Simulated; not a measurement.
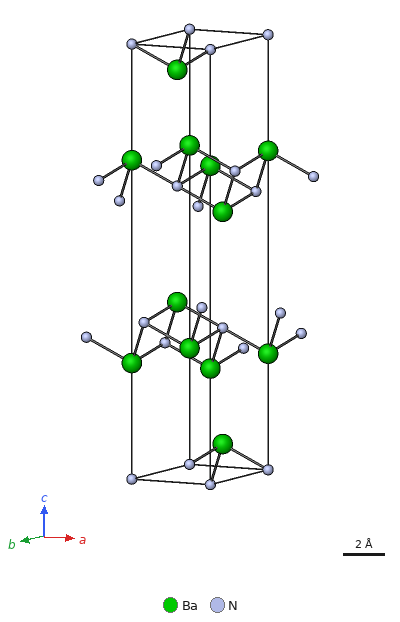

Figure 1. The structure as given in the input (ball-and-stick view of the cell 3 times as large as that of the calculation, set on its symmetry axes, seen at an oblique angle; bonded neighbours outside the cell are drawn too). An atom can appear more than once, as a periodic image.

## Single-point calculation of Ba$_{2}$N

Ba$_{2}$N (3 atoms in the cell), computed with DFT r2SCAN, scalar-relativistic, plane waves, PAW, no spin polarisation.

The structure derives from an entry of the Crystallography Open Database. It belongs to a series of runs on one base structure; here: bands on a fine mesh, Fermi surface.

Log:
```
basis.fft_grid_basis auto: the FFT boxes are laid along the combinations [[1, -1, 0], [0, 1, 0], [0, -1, 1]] of the cell's own vectors, 3.991, 7.712 and 3.991 Å long. The dense box has 30×60×30 points. Along the cell's own vectors, as sized, it would have 60×60×60, 4.00 times as many. Of the 12 symmetry operations that the crystal satisfies within crystal.symmetry.tolerance (time reversal apart; of a slab, those that keep its plane) the dense box along the cell's own vectors carries 12, and the one as laid loses 8 of those. basis.fft_grid_basis: typed keeps the cell's own vectors: state it where this run's energies or levels are differenced outside the engine with another run's, or held beside a run that keeps those vectors. Those combinations have planes normal to reciprocal vector 3, as the cell's own vectors have. Each planar average written beside output.write_density, output.write_potential has a row for each plane of the box: 30. The volumetric files lie along those combinations, not along the cell's own vectors: a cube or XSF file states them, and fields.json those of NumPy files.
Engine: dft, aarch64-unknown-linux-gnu
Pseudopotentials: kind: paw
Pseudopotential: Ba, paw, valence charge 10, recommended cutoff 500 eV (meta_gga), Ba.paw
Pseudopotential: N, paw, valence charge 5, recommended cutoff 500 eV (meta_gga), N.paw
Functional definition: r2SCAN
  parameter k0 = 0.174
  parameter k1 = 0.065
  parameter a1 = 4.9479
  exchange = r2scan_x(k0 = k0, k1 = k1, a1 = a1)
  correlation = r2scan_c
Crystal: 3 atoms, lattice volume = 101.510 Å³
Basis set: ecut = 500 eV, 2583 PW (Γ), FFT grids on a1−a2, a2, −a2+a3, exchange–correlation on 120×240×120 points (64 copies of the dense FFT grid, shifted against one another)
Bands: 17, of which v1, the nominal top of the filled ones, is band 13 counted from 1 (12 counted from 0)
Symmetry: 12 space group operations
Space group: R-3m (ITA 166), of the structure as read, at distance tolerance 4.7e-5 Å
k-points: 116 of 1000
Non-local potential: Ba, projectors of the file, l = 0: 3, l = 1: 2, l = 2: 2, l = 3: 2
Non-local potential: N, projectors of the file, l = 0: 2, l = 1: 2, l = 2: 1
PAW form: soft (Blöchl's): semilocal exchange-correlation on the pseudo side does not see the compensation charge
PAW frozen core: Ba, regenerated for the run's functional (the file was generated under x = pbe(κ = 0.804, μ = 0.2195149727645171), c = pbe(β = 0.06672455060314922))
PAW frozen core: N, regenerated for the run's functional (the file was generated under x = pbe(κ = 0.804, μ = 0.2195149727645171), c = pbe(β = 0.06672455060314922))
PAW one-centre angular grid: Ba, 302 points (default); XC on 160 Gauss nodes
PAW one-centre angular grid: N, 302 points (default); XC on 160 Gauss nodes
Initial density: superposition of atomic densities (neutral atoms: chi_scale 0, normalization atom), corrected by the library's trained network
Initial wavefunctions: pseudopotential atomic-orbital guess
Functional: x = r2scan, c = r2scan; τ floored in thin density (d = 2e-4 eV/Å³)
SCF iter   1: F=—  HF=-12315.316814 eV  |F-HF|=—  |Δ(HF+E_count)|=         —  Δρ=5.14e-3  dr2=4.40e-2  dr2_τ=5.09e-2  ethr=1.77e-3  ⟨swp⟩=7.1  Hψ=12881  notcnv=0
preconditioner: auto → Kerker (q_TF=auto, 2.160 Å⁻¹)  [metal: Δε(μ)=0.022 eV  Ē_g=11.708 eV  σ=0.050 eV  W_gap=0.24  n_scr=22 (ndim 8)  ℏωp=16.9 eV  f_vac=0.000  D(μ)=3.01/eV (n_scr^D=28)]
SCF iter   2: F=—  HF=-12315.477053 eV  |F-HF|=—  |Δ(HF+E_count)|=   1.60e-1  Δρ=3.22e-3  dr2=1.90e-2  dr2_τ=5.25e-4  ethr=1.76e-4  ⟨swp⟩=2.9  Hψ=4819  notcnv=0  defer=28
SCF iter   3: F=—  HF=-12315.475071 eV  |F-HF|=—  |Δ(HF+E_count)|=   1.98e-3  Δρ=1.09e-3  dr2=5.55e-3  dr2_τ=5.90e-5  ethr=7.59e-5  ⟨swp⟩=3.0  Hψ=3892  notcnv=0  defer=28
SCF iter   4: F=—  HF=-12315.474952 eV  |F-HF|=—  |Δ(HF+E_count)|=   1.19e-4  Δρ=1.45e-3  dr2=3.35e-3  dr2_τ=3.04e-4  ethr=2.22e-5  ⟨swp⟩=2.0  Hψ=2520  notcnv=0  defer=28
SCF iter   5: F=—  HF=-12315.474426 eV  |F-HF|=—  |Δ(HF+E_count)|=   5.26e-4  Δρ=3.85e-4  dr2=8.14e-4  dr2_τ=3.15e-5  ethr=1.34e-5  ⟨swp⟩=2.0  Hψ=2493  notcnv=0  defer=28
SCF iter   6: F=—  HF=-12315.474293 eV  |F-HF|=—  |Δ(HF+E_count)|=   1.33e-4  Δρ=1.11e-4  dr2=6.44e-5  dr2_τ=4.43e-7  ethr=3.26e-6  ⟨swp⟩=1.9  Hψ=2148  notcnv=0  defer=28
SCF iter   7: F=—  HF=-12315.474286 eV  |F-HF|=—  |Δ(HF+E_count)|=   6.80e-6  Δρ=2.15e-5  dr2=1.12e-6  dr2_τ=1.23e-8  ethr=2.58e-7  ⟨swp⟩=2.7  Hψ=2789  notcnv=0  defer=28
SCF iter   8: F=—  HF=-12315.474286 eV  |F-HF|=—  |Δ(HF+E_count)|=   2.06e-7  Δρ=6.00e-6  dr2=7.59e-8  dr2_τ=8.69e-10  ethr=4.46e-9  ⟨swp⟩=2.7  Hψ=3147  notcnv=0  defer=28
SCF iter   9: F=—  HF=-12315.474286 eV  |F-HF|=—  |Δ(HF+E_count)|=   4.24e-8  Δρ=2.01e-6  dr2=7.72e-9  dr2_τ=1.20e-10  ethr=3.03e-10  ⟨swp⟩=2.6  Hψ=3061  notcnv=0  defer=28
SCF iter  10: F=—  HF=-12315.474286 eV  |F-HF|=—  |Δ(HF+E_count)|=   4.26e-9  Δρ=4.34e-7  dr2=4.26e-10  dr2_τ=5.26e-12  ethr=3.09e-11  ⟨swp⟩=2.2  Hψ=3001  notcnv=0  defer=28
SCF iter  11: F=—  HF=-12315.474286 eV  |F-HF|=—  |Δ(HF+E_count)|=  9.09e-11  Δρ=1.53e-7  dr2=3.78e-11  dr2_τ=1.76e-12  ethr=1.71e-12  ⟨swp⟩=2.8  Hψ=3440  notcnv=0  defer=28
SCF iter  12: F=-12315.474286 eV  HF=-12315.474286 eV  |F-HF|=3.64e-12  |Δ(HF+E_count)|=  1.09e-11  Δρ=2.95e-8  dr2=8.65e-13  dr2_τ=3.69e-14  ethr=1.00e-12  ⟨swp⟩=7.0  Hψ=9273  notcnv=0
the search or the solves at the SCF's close seem to have found levels that the self-consistency loop had missed (the run counts 1). By its estimate they hold under 1e-12 electrons; where the run keeps them, the occupations were computed again with them
SCF 1 converged in 12 iterations: F = -12315.474286 eV  dr2 = 8.65e-13
  greatest PAW one-centre occupation: 0.950 electrons in one spin orbital (limit 2), on the Ba atom at site 1 (counted from 0), in its partial waves of l = 0
```

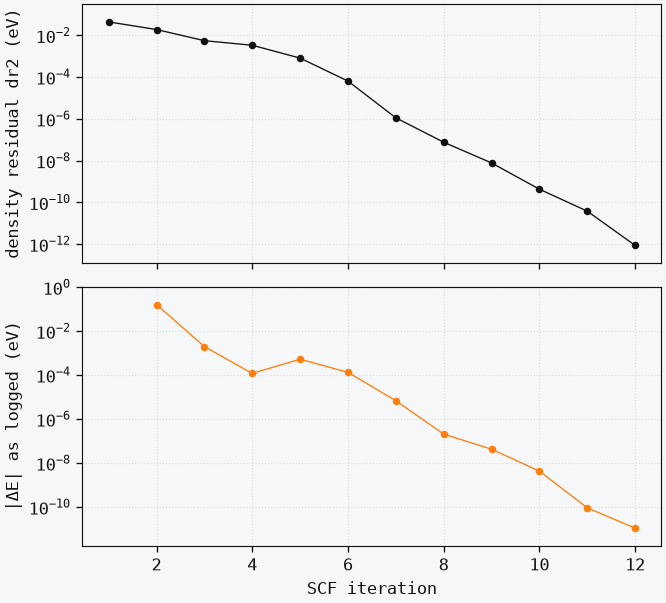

Figure 2. Convergence of the self-consistent field: density residual dr2 and size of the energy change against the SCF iteration. The residual falls at every step.

```
NSCF: frozen V_eff on 580 k-points
SCF converged after 12 iterations
Free energy (F): -12315.474286 eV
Harris-Foulkes:  -12315.474286 eV  (|F-HF|=3.64e-12)
Internal energy: -12315.470230 eV  (E = F + TS)
E sigma→0 (E₀):  -12315.472258 eV
Entropy (-TS):   -0.004056 eV (-1.352 meV/atom)
Fermi energy:    8.293984 eV
--- Per-component energies (eV) ---
  E_band       = -115.740110
  E_kinetic    = 467.651795
  E_local      = -1189.376302  (includes V_loc(G=0)·N_el)
  E_nonlocal   = 157.457024
  E_hartree    = 449.513555
  E_xc         = -374.340168
  E_vxc        = -380.714225  (∫ρ·V_xc dr)
  E_paw        = -10631.525675  (= ΣΔE_a)
  E_vpaw       = -89.351595  (= ΣTr[D̂ρ^β])
  E_aug_tail   = 0.000015  (compensation charges beyond the density's cutoff)
  E_vtau       = 19.566077  (kinetic-family band-sum trace: ∫τ·v_τ [+ j·A + Jᵃ·Aᵃ] dr)
  E_ewald      = -1194.961741
  E_core_change = 0.111267  (= ΣΔE_core)
  E_smearing   = -0.004056  (= −TS)
  E_closure    = 0.000000  (closes the sum)
  Σ components = -12315.474286   (vs F -12315.474286, Δ=0.00e0)
--- Forces (eV/Å), atoms counted from 1 ---
  atom   1  Ba    -0.00000000    -0.00000000    -0.08386686
  atom   2  Ba    -0.00000000     0.00000000     0.08386686
  atom   3  N      0.00000000     0.00000000    -0.00000000
  max |Σ_I F_I| component: 1.16e-18 eV/Å
--- Stress (GPa, compression-positive) ---
        0.773232       0.000000       0.000000
        0.000000       0.773232       0.000000
        0.000000       0.000000       1.955244
  P = ⅓ Tr σ = 1.1672 GPa (11.672 kbar)
--- Band table (eV; the first three rows and the last of 116) ---
  k-point 0: bands = ["-20.9272", "-20.7244", "-7.2107", "-5.3025", "-5.3025", "-5.1974", "-5.1781", "-5.1781", "-3.6521", "5.3154", "5.9941", "5.9941", "6.7153", "10.2313", "10.4364", "10.8900", "10.8900"]
  k-point 1: bands = ["-20.9106", "-20.7169", "-7.1962", "-5.4632", "-5.3470", "-5.3119", "-5.1835", "-5.1771", "-3.5783", "5.4775", "5.8328", "6.0471", "7.0808", "9.9849", "10.3903", "10.8315", "11.0361"]
  k-point 2: bands = ["-20.8657", "-20.6980", "-7.1860", "-5.8019", "-5.5383", "-5.4468", "-5.2120", "-5.1884", "-3.4944", "5.6495", "5.9994", "6.1708", "7.5832", "9.4351", "10.3866", "10.8437", "11.4159"]
  k-point 115: bands = ["-20.9214", "-20.7307", "-7.1516", "-5.3348", "-5.2975", "-5.2975", "-5.1835", "-5.1835", "-3.5800", "5.2211", "6.0004", "6.0004", "7.4143", "9.0477", "10.6063", "10.9718", "10.9718"]
--- Fermi surface from the table of eigenstates, both spin states counted (twice the sheets' area in a run without spin) ---
  How far the three rows differ hints at the mesh's error and does not bound it.
  reading                E - E_F (eV)   area (Å⁻²)  resistivity times mean free path along x, y, z (Ω·m²), under one mean free path over the surface
  by tetrahedra                0.0073        9.032  2.5306e-15  2.5306e-15  1.0416e-14
  by the states' slopes        0.0056        9.064  2.4923e-15  2.4923e-15  1.1499e-14
  on every second point        0.0117        9.222  2.4971e-15  2.4971e-15  9.6074e-15
```

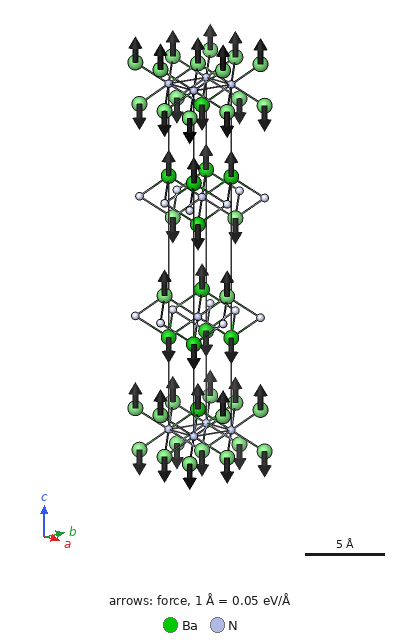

Figure 3. Forces on the atoms as black arrows (ball-and-stick view of the cell 3 times as large as that of the calculation, set on its symmetry axes, seen slightly off an axis; neighbours outside the cell are drawn fainter). The largest act on Ba1, Ba2 (0.08 eV/Å). Atoms are counted from 1 in the order of the input and aren't labelled in the picture. The geometry is not a stationary point of this energy.

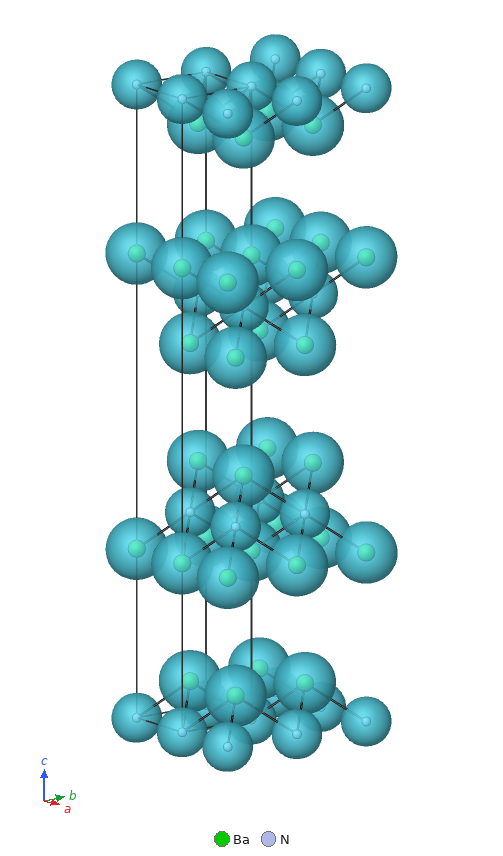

Figure 4. Isosurface of the valence pseudo-density at 0.6 e/Å³ (cyan), seen slightly off an axis. Sticks mark near contacts. The outline is the cell set on symmetry axes. At this value the density breaks into separate islands; it holds about 60 % of the electrons treated as valence (semicore included). It is pinched off along the Ba–N (2.73 Å) contacts. On the grid the lowest density along these lines, outside the cores, is 0.25 e/Å³ (Ba–N, 2.73 Å). Core electrons are frozen (PAW), so the fields are smoothed inside the atomic spheres.

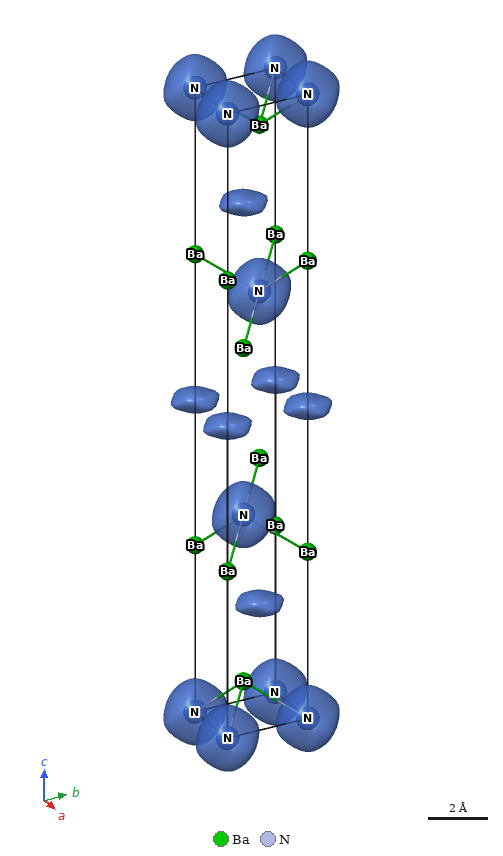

Figure 5. Isosurface of the ELF at 0.65 (blue), seen slightly off an axis. Only the valence region is drawn (cores and ρ < 0.01 e/Å³ removed). Sticks mark near contacts. The outline is the cell set on symmetry axes. Values along the shortest contacts: Ba–N (2.73 Å): the ELF is about 0.15 at the midpoint; no shared pair; the contact is polar.

The run was set up as follows.

The input:
```yaml
crystal:
  lattice:
    - [1.995398932, 1.1520441106, 7.3596693999]
    - [-1.995398932, 1.1520441106, 7.3596693999]
    - [0.0, -2.304088221, 7.3596693999]
  atoms:
    - { symbol: Ba, position: [0.2669, 0.2669, 0.2669] }
    - { symbol: Ba, position: [0.7331, 0.7331, 0.7331] }
    - { symbol: "N", position: [0.0, 0.0, 0.0] }
basis:
  ecutwfc: 500
  ecutrho_ratio: 4
kpoints:
  mp_grid: { grid: [10, 10, 10] }
hamiltonian:
  xc: r2scan
scf:
  occupations: { method: gaussian, width: 0.05 }
output:
  forces: true
  stress: true
  eigenvalues: true
  eigenstates:
    nscf_kmesh: { grid: [18, 18, 18] }
    de_dk: true
    e_range: [-2.5, 2.5]
  write_density: true
  write_potential: true
  elf: true
  volumetric_format: npy
```

Launch command:
```bash
dft run input.yaml --threads 4 --pin off --max-ram 9216MiB --backend cpu --events-out ev --progress --plain --runs-dir out
```

Results in brief:

| quantity | value |
| --- | --- |
| outcome | converged |
| space group (tolerance 0.01 Å) | R-3m (166) |
| electrons treated | 25 |
| free energy | −12315.4743 eV |
| Fermi energy | 8.294 eV |
| gap on the k-point mesh | none (metallic) |
| pressure | 1.17 GPa |
| largest force (length of the vector) | 0.084 eV/Å |
| hardware | 4 threads of Arm Neoverse V1, 24 GiB of memory available, shared host |
| wall time | 30 s (CPU time 1.9 min) |
| peak memory | 1.1 GiB |

Notes:

The cell holds an odd number of electrons but the run has no spin polarisation, so a band is left half filled.
